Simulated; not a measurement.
**Field-gradient calculation of Li**

The run: field-gradient calculation of Li (I4/mmm, 1 atom in the cell). Method and program: DFT, PBE, all-electron PAW with datasets made for the crystal, scalar-relativistic, no spin polarisation.

The structure derives from an entry of the Crystallography Open Database. It belongs to a series of runs on one base structure; here: z stretched by -3 % at fixed volume, crystal datasets. Figures and captions count atoms from 1; the log counts them from 0 in places.

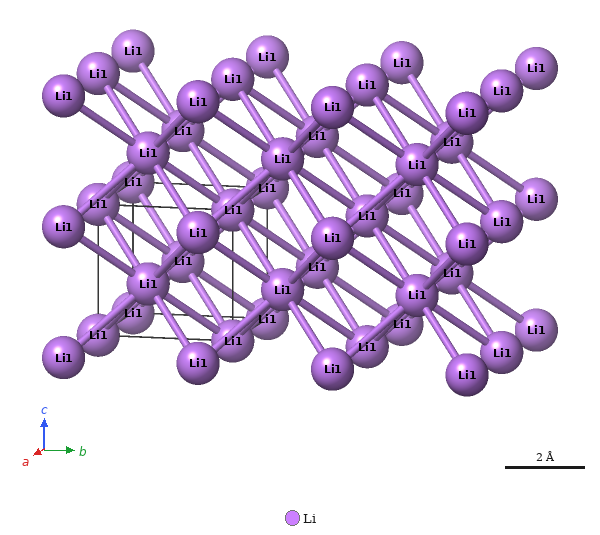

**Figure 1.** The structure as given in the input (ball-and-stick view of the cell 2 times as large as that of the calculation, set on its symmetry axes, repeated 2 × 3 × 2, seen slightly off an axis; atoms are numbered from 1 in the order of the input). An atom can appear more than once, as a periodic image. Near neighbours in the periodic cell (some may lie outside the picture): Li has 8 Li at 3.03 Å.

Results in brief:

| quantity | value |
| --- | --- |
| outcome | converged |
| space group (tolerance 0.01 Å) | I4/mmm (139) |
| electrons in bands (core shells apart) | 1 |
| free energy | −204.6852 eV |
| Fermi energy | 0.789 eV |
| pressure | −0.73 GPa |
| field gradient V_zz (10²¹ V/m²) | Li 0.0018 |
| largest force (length of the vector) | under 0.001 eV/Å |
| hardware | 1 thread of Arm Neoverse V1, 24 GiB of memory available, shared host |
| wall time | 2.2 s |
| peak memory | 0.24 GiB |

Input:
```yaml
crystal:
  lattice:
    - [-1.7768557889, 1.7768557889, 1.6975]
    - [1.7768557889, -1.7768557889, 1.6975]
    - [1.7768557889, 1.7768557889, -1.6975]
  atoms:
    - { symbol: Li, position: [0.0, 0.0, 0.0] }
kpoints:
  mp_grid: { grid: [13, 13, 13] }
scf:
  occupations: { method: fermi_dirac, width: 0.05 }
hamiltonian:
  xc: pbe
  pseudopotentials: { kind: all_electron, datasets: crystal }
output:
  forces: true
  stress: true
  eigenvalues: true
  efg: { contact_densities: true }
```

Launch command:
```bash
dft run input.yaml --threads 1 --pin off --max-ram 2048MiB --backend cpu --events-out ev --progress --plain --runs-dir out
```

Output:
```
hamiltonian.pseudopotentials.datasets: crystal makes datasets for this crystal and solves the spheres of its atoms anew in each pass: cutoff 100.0 eV, the density's 400.0 eV; recipe d8c435e8d355.33, for an error of 0.50 meV an atom under PBE, 0.5 meV for the cell; an energy difference from a run of another recipe may be off by several times the error for the cell, under r2SCAN by more, where some 0.1 meV an atom stays at smaller errors; Li in spheres of 1.376 Å, 1 of its electrons in bands
Engine: dft, aarch64-unknown-linux-gnu
Pseudopotentials: kind: all_electron
Pseudopotential: Li, paw, valence charge 1, recommended cutoff 100 eV (normal), crystal/all_electron/pbe/scalar/gaussian/Li, Koelling and Harmon's equation, gaussian nucleus
Functional definition: PBE
  parameter kappa = 0.804
  parameter beta = 0.06672455060314922
  exchange = pbe_x(kappa = kappa, mu = beta*pi^2/3)
  correlation = pbe_c(beta = beta)
Crystal: 1 atoms, lattice volume = 21.437 Å³
Basis set: ecut = 100 eV, 55 PW (Γ), exchange–correlation on 20×20×20 points (8 copies of the dense FFT grid, shifted against one another)
Bands: 5, of which v1, the nominal top of the filled ones, is band 1 counted from 1 (0 counted from 0)
Symmetry: 16 space group operations
Space group: I4/mmm (ITA 139), of the structure as read, at distance tolerance 2.8e-5 Å
k-points: 196 of 2197
Non-local potential: Li, projectors of the file, l = 0: 1, l = 1: 1
PAW form: soft (Blöchl's): semilocal exchange-correlation on the pseudo side does not see the compensation charge
PAW one-centre angular grid: Li, 110 points (default); XC on its mesh's 2121 points in the sphere
Initial density: superposition of atomic densities (neutral atoms: chi_scale 0, normalization atom)
Initial wavefunctions: pseudopotential atomic-orbital guess
Functional: x = pbe(κ = 0.804, μ = 0.2195149727645171), c = pbe(β = 0.06672455060314922)
iter 1 solved again at ethr=1.37e-4 eV; its pass at ethr=1.00e-1 eV (dr2=1.37e-3 eV) is discarded
SCF iter   1: F=—  HF=-204.676492 eV  |F-HF|=—  |Δ(HF+E_count)|=         —  Δρ=2.42e-3  dr2=1.44e-3  ethr=1.37e-4  ⟨swp⟩=3.3  Hψ=6562  notcnv=0
preconditioner: auto → none  [metal: Δε(μ)=0.053 eV  Ē_g=10.386 eV  σ=0.050 eV  W_gap=0.26  n_scr=0 (ndim 8)  ℏωp=8.0 eV  f_vac=0.001  D(μ)=0.46/eV (n_scr^D=0)]
SCF iter   2: F=—  HF=-204.682138 eV  |F-HF|=—  |Δ(HF+E_count)|=   5.65e-3  Δρ=1.43e-3  dr2=5.48e-4  ethr=1.37e-4  ⟨swp⟩=2.3  Hψ=1632  notcnv=0
iter 3 solved again at ethr=6.99e-7 eV; its pass at ethr=5.48e-5 eV (dr2=6.99e-6 eV) is discarded
SCF iter   3: F=—  HF=-204.685239 eV  |F-HF|=—  |Δ(HF+E_count)|=   3.10e-3  Δρ=1.55e-4  dr2=6.95e-6  ethr=6.99e-7  ⟨swp⟩=1.7  Hψ=4083  notcnv=0
SCF iter   4: F=—  HF=-204.685244 eV  |F-HF|=—  |Δ(HF+E_count)|=   5.19e-6  Δρ=5.29e-5  dr2=8.20e-7  ethr=6.95e-7  ⟨swp⟩=1.7  Hψ=1112  notcnv=0
SCF iter   5: F=-204.685245 eV  HF=-204.685245 eV  |F-HF|=3.25e-10  |Δ(HF+E_count)|=   8.73e-7  Δρ=5.95e-7  dr2=5.62e-11  ethr=8.20e-8  ⟨swp⟩=1.7  Hψ=1111  notcnv=0
SCF 1 converged in 5 iterations: F = -204.685244 eV  dr2 = 5.62e-11
  Residual-converged pass: ⟨swp⟩=2.0  Hψ=1184  notcnv=0  max |occ|·‖R‖ = 3.2e-6 eV (tolerance 3.7e-6 eV)  dr2=5.70e-11  dr2_onsite=3.89e-10  max |Δocc| = 1.9e-9
  greatest PAW one-centre occupation: 0.110 electrons in one spin orbital (limit 2), on the Li atom at site 0 (counted from 0), in its partial waves of l = 0
```

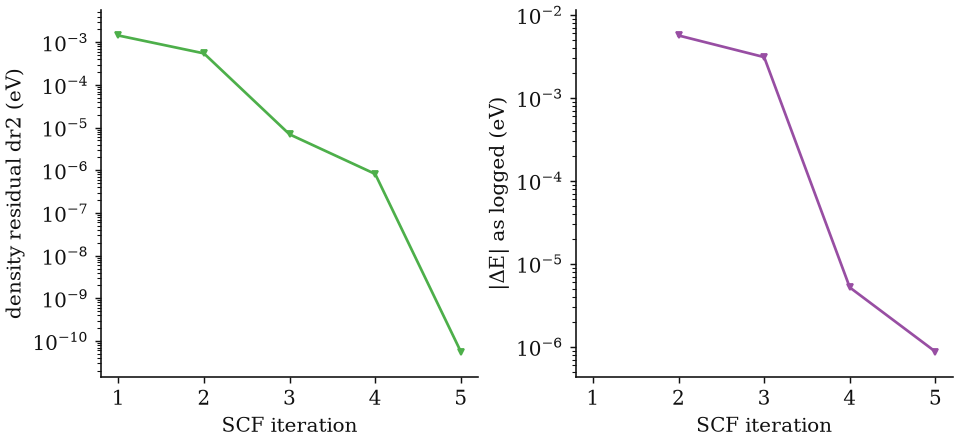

**Figure 2.** Convergence of the self-consistent field: density residual dr2 and size of the energy change against the SCF iteration. The residual falls at every step.

```
SCF converged after 5 iterations
Free energy (F): -204.685244 eV
Harris-Foulkes:  -204.685244 eV  (|F-HF|=3.25e-10)
Internal energy: -204.681363 eV  (E = F + TS)
E sigma→0 (E₀):  -204.683304 eV
Entropy (-TS):   -0.003881 eV (-3.881 meV/atom)
Past the cutoff: the bands carry plane waves up to 1.75 times it, of which those up to 1.5 times it add -0.000039 eV an atom, each by itself; the spheres take 0.000042 eV an atom off the energy for waves past 1.75 times it
By the cutoff:   a pressure is off by up to 0.004 GPa (1.2 times the spheres' own share and the shells' term, over an atom's volume, and 0.004 GPa: a bound that held against runs at twice the plane waves)
Past the cutoffs: a stress includes 0.0000 GPa for waves and charges beyond them, in addition to the slope of what the spheres take
In the spheres:  the bands' charges fall short by 3.6e-7 e at most (sound up to 1e-3)
Fermi energy:    0.789118 eV
--- Per-component energies (eV) ---
  E_band       = -0.621854
  E_kinetic    = 3.183241
  E_local      = 1.498679  (includes V_loc(G=0)·N_el)
  E_nonlocal   = 1.283013
  E_hartree    = 0.014765
  E_xc         = -5.154097
  E_vxc        = -6.405972  (∫ρ·V_xc dr)
  E_paw        = -201.611847  (= ΣΔE_a)
  E_vpaw       = -3.801108  (= ΣTr[D̂ρ^β])
  E_ewald      = -7.485882
  E_smearing   = -0.003881  (= −TS)
  E_closure    = 3.590765  (closes the sum)
  Σ components = -204.685244   (vs F -204.685244, Δ=0.00e0)
  The terms above E_closure are by the made datasets' own strengths, without shells solved beside the bands.
--- Forces (eV/Å), atoms counted from 1 ---
  atom   1  Li     0.00000000     0.00000000    -0.00000000
  max |Σ_I F_I| component: 3.85e-34 eV/Å
--- Stress (GPa, compression-positive) ---
       -0.790999       0.000000       0.000000
        0.000000      -0.790999      -0.000000
        0.000000       0.000000      -0.599068
  P = ⅓ Tr σ = -0.7270 GPa (-7.270 kbar)
--- PAW observables at the nuclei: V_zz in 10²¹ V/m², potentials from the cell's mean, atoms counted from 1 ---
  atom   1  Li V_zz =    +0.001812   η = 0.0000   by run symmetry: allowed
            electrostatic potential = -161.115640 V   contact ρ = 94.729128 e/Å³
--- Band table (eV; the first three rows and the last of 196) ---
  k-point 0: bands = ["-2.7578", "14.6498", "14.6498"]
  k-point 1: bands = ["-2.6512", "13.7214", "14.4851"]
  k-point 2: bands = ["-2.3313", "11.6196", "13.5596"]
  k-point 195: bands = ["5.0544", "5.8130", "6.7990"]
```
